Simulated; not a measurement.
# EuO: how its magnetic order melts

EuO, cubic, space group Fm3̄m (No. 225), a = 5.144 Å. Exchange couplings were computed with PBEsol+U (a plane-wave cutoff of 420 eV and 10 × 10 × 10 k-points), with U = 6 eV on Eu f, in the ferromagnetic state. A classical Heisenberg model with these couplings (pairs out to 8.1 Å, 512 spins in a periodic cell) was then sampled by Monte Carlo. The order parameter is 1 when all spins follow the pattern of the state that the couplings come from.

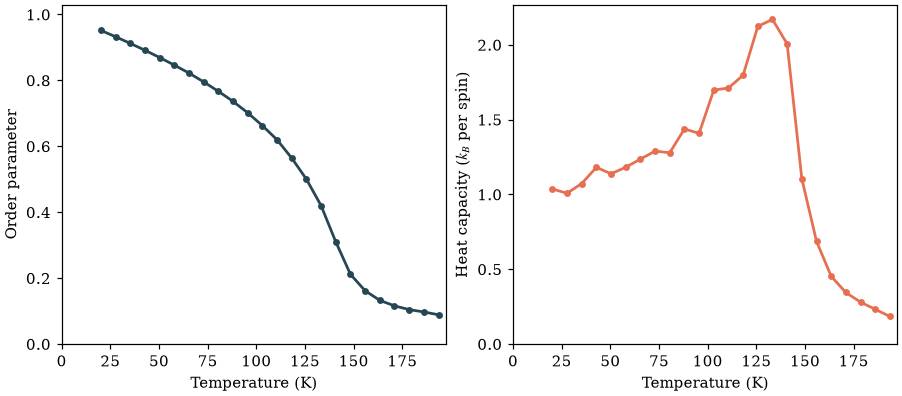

The heat capacity is highest at 133 K, and the order parameter falls through one half at 126 K. Mean-field theory with the same couplings gives 168 K, 26 % more: it leaves out fluctuations, and the small cell moves the peak down by a few per cent too. The heat capacity tends to about 1 k_B per spin at low temperature, as it must for classical spins; real, quantum spins freeze out and it goes to zero. The measured Curie temperature is about 69 K (arXiv:1611.07465); the peak computed here lies 93 % above it.

Run time: 43 s on 4 threads of AMD EPYC 7R43 (Zen 3), shared host (SCF, exchange couplings and bands, from a saved state, PBEsol+U, spin-polarised, EuO, 2 atoms, k-mesh 10×10×10, cutoff 420 eV). The earlier runs whose files it reads are not counted.
